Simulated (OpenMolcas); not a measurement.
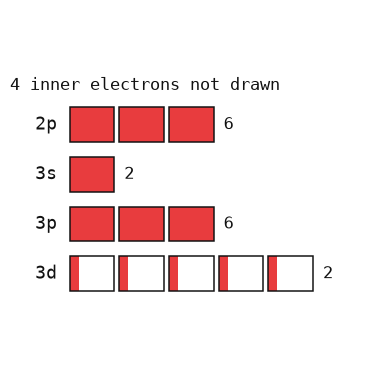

The outer shells of the leading configuration of the lowest level: a box for each of the 2l + 1 orbitals, shaded by the share of the shell that is filled, with the electron count at the right.

# Multiconfigurational calculation for V³⁺

V³⁺, among 6 point charges of −2.2 e at 1.95 Å, tetragonal octahedron (D4h), axial distortion 0.98, whose field is part of the energies. Computed at this level: state-averaged CASSCF, active space 2 electrons in the shell 3d, basis ANO-RCC-VDZP, DKH2 scalar Hamiltonian, spin-orbit coupling by RASSI with atomic mean-field integrals (OpenMolcas).

**Input file**
```
&GATEWAY
Coord
1

V 0.0 0.0 0.0
Basis=ANO-RCC-VDZP
Group=XYZ
NoMove
AngMom=0.0 0.0 0.0
AMFI
XField
3 Angstrom 0
1.950000 0.000000 0.000000 -2.200000
0.000000 1.950000 0.000000 -2.200000
0.000000 0.000000 1.911000 -2.200000
&SEWARD
&RASSCF
FileOrb=start.orb
Symmetry=1
Spin=3
nActEl=2 0 0
Inactive=3 6
Ras2=5 0
CIRoot=10 10 1
SDav=10
CIMx=300
Iter=120 100
PrWF=0.3
OrbListing=Nothing
MaxOrb=0
SupSym
1
10 4 5 6 7 8 11 12 13 14 15
0
>>> COPY $Project.JobIph JOB001
&RASSCF
FileOrb=start.orb
Symmetry=1
Spin=1
nActEl=2 0 0
Inactive=3 6
Ras2=5 0
CIRoot=15 15 1
SDav=15
CIMx=300
Iter=120 100
PrWF=0.3
OrbListing=Nothing
MaxOrb=0
SupSym
1
10 4 5 6 7 8 11 12 13 14 15
0
>>> COPY $Project.JobIph JOB002
&RASSI
NrOfJobIphs=2 10 15
1 2 3 4 5 6 7 8 9 10
1 2 3 4 5 6 7 8 9 10 11 12 13 14 15
IphNames
JOB001
JOB002
EJob
SpinOrbit
DIPRint=1.0
SOCoupling=1000.0
Subsets=2
Property=9
'ANGMOM' 1 'ANGMOM' 2 'ANGMOM' 3 'MLTPL  1' 1 'MLTPL  1' 2 'MLTPL  1' 3
'AMFI' 1 'AMFI' 2 'AMFI' 3
SOProperty=3
'ANGMOM' 1 'ANGMOM' 2 'ANGMOM' 3
```

The file start.orb holds starting orbitals from an earlier step. A driver script formed the levels outside the program, from RASSI's spin-orbit matrix and the active-space energies, averaged over the components of each term or state.

Hardware: 1 thread of Arm Neoverse V2, 24 GiB of memory available, shared host.

Run as:
```bash
OMP_NUM_THREADS=1 MOLCAS_MEM=1689 MOLCAS_PROJECT=a pymolcas a.inp > a.log  # once for each step of the input, in one work folder
```

**The program's output (extracts)**
```
--- SEWARD ---
Basis set label: V.ANO-RCC...5S4P2D1F.

      Electronic valence basis set:
      ------------------
      Associated Effective Charge  23.000000 au
      Associated Actual Charge     23.000000 au
      Nuclear Model: Point charge

      Shell  nPrim  nBasis  Cartesian Spherical Contaminant
         s      21       5        X
         p      15       4        X
         d      10       2                 X
         f       6       1                 X
                  Relativistic Douglas-Kroll-Hess integrals:
                    - DKH order of Hamiltonian: 2
                    - DKH order of Properties : 0
                  Atomic mean-field integrals
--- RASSCF ---
Wave function specifications:
      -----------------------------

      Number of closed shell electrons          18
      Number of electrons in active shells       2
      Max number of holes in RAS1 space          0
      Max nr of electrons in RAS3 space          0
      Number of inactive orbitals                9
      Number of active orbitals                  5
      Number of secondary orbitals              20
      Spin quantum number                      1.0
      State symmetry                             1
Orbital specifications:
      -----------------------

      Symmetry species                           1   2
                                                ag  au
      Frozen orbitals                            0   0
      Inactive orbitals                          3   6
      Active orbitals                            5   0
      RAS1 orbitals                              0   0
      RAS2 orbitals                              5   0
      RAS3 orbitals                              0   0
      Secondary orbitals                         7  13
      Deleted orbitals                           0   0
      Number of basis functions                 15  19
      Number of CSFs                            10
      Number of root(s) required                10
      Iter CI   SX   CI       RASSCF       Energy    max ROT     max BLB   max BLB  Level Ln srch  Step   QN
          iter iter root      energy       change     param      element    value   shift minimum  type update
 Nr of preliminary CI iterations:   1
        1   1    7    0  -957.02875989    0.00E+00  -3.01E-01*   6  12 2 -3.30E-01*  0.00   0.00    SX    NO
        2   1    7    0  -957.16776552   -1.39E-01*  1.10E-01*   4  10 2  1.43E-01*  0.13   0.00    SX    NO
        3   1    6    0  -957.17778648   -1.00E-02* -7.66E-02    6  12 2 -4.44E-02*  0.02   0.00    SX    NO
        4   1    6    0  -957.17980218   -2.02E-03*  4.75E-02    4  10 2  3.06E-02*  0.08   0.00    SX    NO
        5   1    6    0  -957.18065276   -8.51E-04* -1.72E-02    6  12 2 -1.81E-02*  0.04   0.62    QN   YES
        6   1    5    0  -957.18113962   -4.87E-04* -9.12E-04    6  12 2 -8.64E-04*  0.05   1.05    QN   YES
        7   1    3    0  -957.18114081   -1.20E-06* -7.75E-06    6  12 2 -7.29E-06   0.06   1.01    QN   YES
        8   1    3    0  -957.18114081   -1.10E-10  -9.97E-07    5   8 2 -6.26E-07   0.06   1.00    QN   YES
      Convergence after  8 iterations
        9   1    3    0  -957.18114081   -6.82E-13  -9.97E-07    4   7 2 -8.37E-08   0.06   1.00    QN   YES
      Natural orbitals and occupation numbers for root  1
      sym 1:   0.966461   0.966461  -0.000000   0.033539   0.033539
      Natural orbitals and occupation numbers for root  2
      sym 1:   0.966461  -0.000000   0.033539   0.966461   0.033539
      Natural orbitals and occupation numbers for root  3
      sym 1:   0.113760   0.886240  -0.000000   0.886240   0.113760
::    RASSCF root number  1 Total energy:   -957.22536115
::    RASSCF root number  2 Total energy:   -957.22536115
::    RASSCF root number  3 Total energy:   -957.22348645
::    RASSCF root number  4 Total energy:   -957.19735061
::    RASSCF root number  5 Total energy:   -957.19735061
::    RASSCF root number  6 Total energy:   -957.19618799
::    RASSCF root number  7 Total energy:   -957.16328624
::    RASSCF root number  8 Total energy:   -957.13175038
::    RASSCF root number  9 Total energy:   -957.12563676
::    RASSCF root number 10 Total energy:   -957.12563676
--- RASSCF ---
Wave function specifications:
      -----------------------------

      Number of closed shell electrons          18
      Number of electrons in active shells       2
      Max number of holes in RAS1 space          0
      Max nr of electrons in RAS3 space          0
      Number of inactive orbitals                9
      Number of active orbitals                  5
      Number of secondary orbitals              20
      Spin quantum number                      0.0
      State symmetry                             1
Orbital specifications:
      -----------------------

      Symmetry species                           1   2
                                                ag  au
      Frozen orbitals                            0   0
      Inactive orbitals                          3   6
      Active orbitals                            5   0
      RAS1 orbitals                              0   0
      RAS2 orbitals                              5   0
      RAS3 orbitals                              0   0
      Secondary orbitals                         7  13
      Deleted orbitals                           0   0
      Number of basis functions                 15  19
      Number of CSFs                            15
      Number of root(s) required                15
      Iter CI   SX   CI       RASSCF       Energy    max ROT     max BLB   max BLB  Level Ln srch  Step   QN
          iter iter root      energy       change     param      element    value   shift minimum  type update
 Nr of preliminary CI iterations:   1
        1   1    4    0  -957.10930581    0.00E+00  -3.31E-02    8  15 1 -6.84E-03*  0.05   0.00    SX    NO
        2   1    6    0  -957.10986895   -5.63E-04* -1.78E-02    5  11 2 -1.36E-02*  0.02   0.00    SX    NO
        3   1    5    0  -957.10998776   -1.19E-04* -1.24E-02    5  11 2  7.79E-03*  0.04   0.00    SX    NO
        4   1    5    0  -957.11004140   -5.36E-05*  8.20E-03    5  11 2 -5.23E-03*  0.03   0.00    SX    NO
        5   1    5    0  -957.11006422   -2.28E-05* -3.24E-03    5  11 2  3.47E-03*  0.04   0.60    LS   YES
        6   1    4    0  -957.11008255   -1.83E-05*  4.71E-05    6  12 2  3.60E-05   0.03   1.01    QN   YES
        7   1    3    0  -957.11008255   -3.14E-09   2.13E-06    3   9 1  6.94E-07   0.03   1.00    QN   YES
      Convergence after  7 iterations
        8   1    3    0  -957.11008255   -1.82E-12   2.13E-06    4  10 2 -1.68E-07   0.03   1.00    QN   YES
      Natural orbitals and occupation numbers for root  1
      sym 1:   0.127762   0.872238   0.872238  -0.000000   0.127762
      Natural orbitals and occupation numbers for root  2
      sym 1:   0.872238   0.127762   0.872238   0.127762  -0.000000
      Natural orbitals and occupation numbers for root  3
      sym 1:   0.287985   0.287985   1.325074   0.052011   0.046945
::    RASSCF root number  1 Total energy:   -957.15920147
::    RASSCF root number  2 Total energy:   -957.15920147
::    RASSCF root number  3 Total energy:   -957.15698205
::    RASSCF root number  4 Total energy:   -957.15654996
::    RASSCF root number  5 Total energy:   -957.15318709
::    RASSCF root number  6 Total energy:   -957.11440430
::    RASSCF root number  7 Total energy:   -957.11440430
::    RASSCF root number  8 Total energy:   -957.11267989
::    RASSCF root number  9 Total energy:   -957.10614852
::    RASSCF root number 10 Total energy:   -957.10456847
::    RASSCF root number 11 Total energy:   -957.09866090
::    RASSCF root number 12 Total energy:   -957.09866090
::    RASSCF root number 13 Total energy:   -957.07950841
::    RASSCF root number 14 Total energy:   -957.07934023
::    RASSCF root number 15 Total energy:   -956.95774029
--- RASSI ---
SPIN-FREE ENERGIES:
  (Shifted by EMIN (a.u.) =       -957.2253611548)

 SF State       Relative EMIN(au)   Rel lowest level(eV)    D:o, cm**(-1)      L_eff

     1             0.0000000000        0.0000000000              0.0000         3.0
     2             0.0000000000        0.0000000000              0.0000         3.0
     3             0.0018747060        0.0510133491            411.4504         3.0
     4             0.0280105404        0.7622056328           6147.6030         3.0
     5             0.0280105404        0.7622056328           6147.6030         3.0
     6             0.0291731602        0.7938421315           6402.7686         3.0
     7             0.0620749190        1.6891445964          13623.8700         3.0
    11             0.0661596895        1.8002968658          14520.3735         2.5
    12             0.0661596895        1.8002968658          14520.3735         2.5
    13             0.0683791026        1.8606901720          15007.4783         2.8
    14             0.0688111945        1.8724479917          15102.3115         2.4
    15             0.0721740668        1.9639564098          15840.3767         2.8
     8             0.0936107773        2.5472790177          20545.1908         1.0
    10             0.0997243938        2.7136389980          21886.9746         1.1
     9             0.0997243938        2.7136389980          21886.9746         1.1
    16             0.1109568521        3.0192897582          24352.2142         3.7
    17             0.1109568521        3.0192897582          24352.2142         3.7
    18             0.1126812661        3.0662134541          24730.6793         3.7
    19             0.1192126345        3.2439410417          26164.1490         4.0
    20             0.1207926807        3.2869362899          26510.9291         3.8
    21             0.1267002563        3.4476896110          27807.4920         4.0
    22             0.1267002563        3.4476896110          27807.4920         4.0
    23             0.1458527481        3.9688554645          32010.9781         3.4
    24             0.1460209295        3.9734319131          32047.8897         3.4
    25             0.2676208671        7.2823347827          58735.9912         0.9
     Dipole printing threshold changed to   1.00000000E+00
Eigenvalues of complex Hamiltonian:
   -----------------------------------
  (Shifted by EMIN (a.u.) =       -957.2253611548)

 SO State       Relative EMIN(au)   Rel lowest level(eV)    D:o, cm**(-1)     J-value

     1            -0.0008393093        0.0000000000              0.0000         2.0
     2            -0.0007797499        0.0016206939             13.0718         2.1
     3            -0.0002565740        0.0158570353            127.8956         2.1
     4            -0.0002565740        0.0158570353            127.8956         2.1
     5             0.0001041579        0.0256730526            207.0671         1.8
     6             0.0006989181        0.0418573013            337.6019         2.2
     7             0.0020488500        0.0785908204            633.8777         3.2
     8             0.0020488500        0.0785908204            633.8777         3.2
     9             0.0023805802        0.0876176581            706.6841         3.4
    10             0.0277380619        0.7776298863           6272.0080         2.5
    11             0.0277582377        0.7781788985           6276.4361         2.5
    12             0.0279209129        0.7826055166           6312.1392         2.6
    13             0.0279209129        0.7826055166           6312.1392         2.6
    14             0.0282314317        0.7910551619           6380.2902         2.5
    15             0.0282876485        0.7925848987           6392.6283         2.6
    16             0.0292254506        0.8181037950           6598.4521         2.7
    17             0.0292254506        0.8181037950           6598.4521         2.7
    18             0.0293253210        0.8208214078           6620.3711         2.9
    19             0.0620884970        1.7123528452          13811.0571         2.6
    20             0.0620884970        1.7123528452          13811.0571         2.6
    21             0.0620973505        1.7125937602          13813.0002         2.8
    22             0.0661935789        1.8240578128          14712.0184         2.1
    23             0.0661935789        1.8240578128          14712.0184         2.1
    24             0.0683370399        1.8823843570          15182.4537         2.3
    25             0.0688264924        1.8957030390          15289.8762         1.7
    26             0.0721292446        1.9855755051          16014.7465         2.1
    27             0.0935525499        2.5685333400          20716.6185         1.4
    28             0.0935918165        2.5696018376          20725.2365         1.3
    29             0.0935918165        2.5696018376          20725.2365         1.3
    30             0.0992631755        2.7239273800          21969.9560         1.0
    31             0.0993282067        2.7256969677          21984.2287         1.3
    32             0.0997677382        2.7376572289          22080.6947         1.4
    33             0.0997677382        2.7376572289          22080.6947         1.4
    34             0.1002136954        2.7497923446          22178.5710         1.1
    35             0.1002349482        2.7503706611          22183.2354         1.1
    36             0.1109959348        3.0431920249          24544.9990         2.7
    37             0.1109959348        3.0431920249          24544.9990         2.7
    38             0.1127190412        3.0900801388          24923.1771         3.2
    39             0.1192212897        3.2670153342          26350.2557         1.6
    40             0.1208124509        3.3103130347          26699.4752         2.8
    41             0.1267090897        3.4707687508          27993.6379         3.8
Weights of the five most important spin-orbit-free states for each spin-orbit state.

 SO State  Total energy (au)           Spin-free states, spin, and weights
 -------------------------------------------------------------------------------------------------------
    1        -0.000839       2 1.0  0.4984    1 1.0  0.4984    6 1.0  0.0019    5 1.0  0.0005    4 1.0  0.0005
    2        -0.000780       2 1.0  0.4994    1 1.0  0.4994    4 1.0  0.0005    5 1.0  0.0005   14 0.0  0.0001
    3        -0.000257       2 1.0  0.8956    3 1.0  0.0943    1 1.0  0.0089    6 1.0  0.0009   11 0.0  0.0001
    4        -0.000257       1 1.0  0.8956    3 1.0  0.0943    2 1.0  0.0089    6 1.0  0.0009   12 0.0  0.0001
    5         0.000104       1 1.0  0.3698    2 1.0  0.3698    3 1.0  0.2574    4 1.0  0.0014    5 1.0  0.0014
    6         0.000699       2 1.0  0.4994    1 1.0  0.4994    5 1.0  0.0006    4 1.0  0.0006   19 0.0  0.0000
    7         0.002049       3 1.0  0.9042    2 1.0  0.0474    1 1.0  0.0470    4 1.0  0.0006    5 1.0  0.0006
    8         0.002049       3 1.0  0.9042    1 1.0  0.0474    2 1.0  0.0470    5 1.0  0.0006    4 1.0  0.0006
    9         0.002381       3 1.0  0.7399    1 1.0  0.1296    2 1.0  0.1296    5 1.0  0.0004    4 1.0  0.0004
   10         0.027738       5 1.0  0.4670    4 1.0  0.4670    6 1.0  0.0656    2 1.0  0.0002    1 1.0  0.0002
   11         0.027758       4 1.0  0.4982    5 1.0  0.4982    7 1.0  0.0017   14 0.0  0.0008    1 1.0  0.0006
   12         0.027921       5 1.0  0.9410    6 1.0  0.0557    3 1.0  0.0013    7 1.0  0.0012   11 0.0  0.0004
```

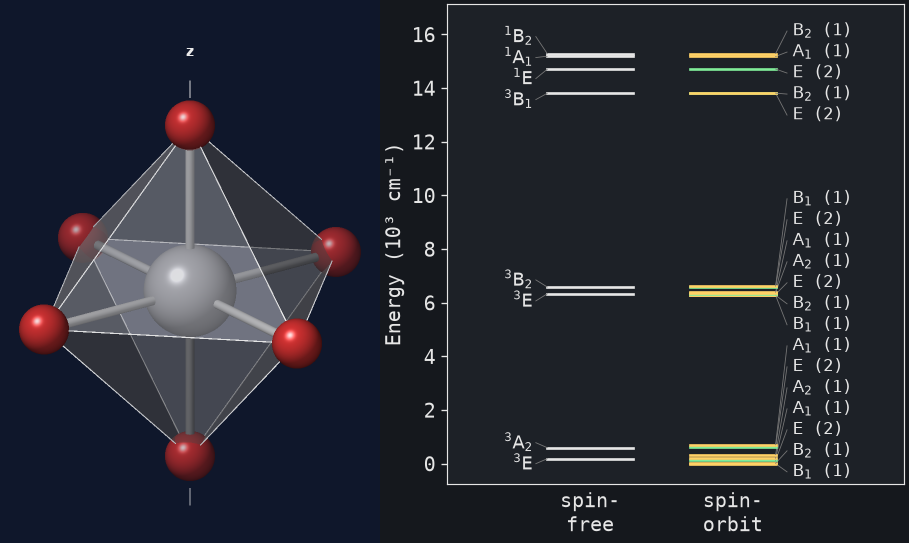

V³⁺ (3d²) among 6 point charges of −2.2 e at 1.95 Å, arranged as: tetragonal octahedron (D4h), axial distortion 0.98, with its levels. Labels give the representation in O, Td, D4 or D3 as the site allows (double group for half-integer spin) where it could be assigned and, in brackets, the degeneracy; spin-free states, where drawn, share the zero of the spin-orbit levels. The ground level is B₁, non-degenerate, 100 % from states of spin multiplicity 3. The next level lies at 13 cm⁻¹ (B₂). The lowest spin-free state is ³E, from the free-ion F term; of the same spin there follow at 411 cm⁻¹ (³A₂), 6,150 cm⁻¹ (³E) and 6,400 cm⁻¹ (³B₂) above it.

**Summary**

- outcome: converged
- energy of the lowest spin-free term: −957.22536 hartree
- energy of the lowest spin-orbit level: −957.22620 hartree
- largest spread among components of a term: 0.0 cm⁻¹
- wall time: 4.1 s

**Notes**

Without dynamic correlation the splittings between terms come out too large, often by 20 to 50 %. To bear in mind: point charges lack covalency, field too small at true ligand charges.
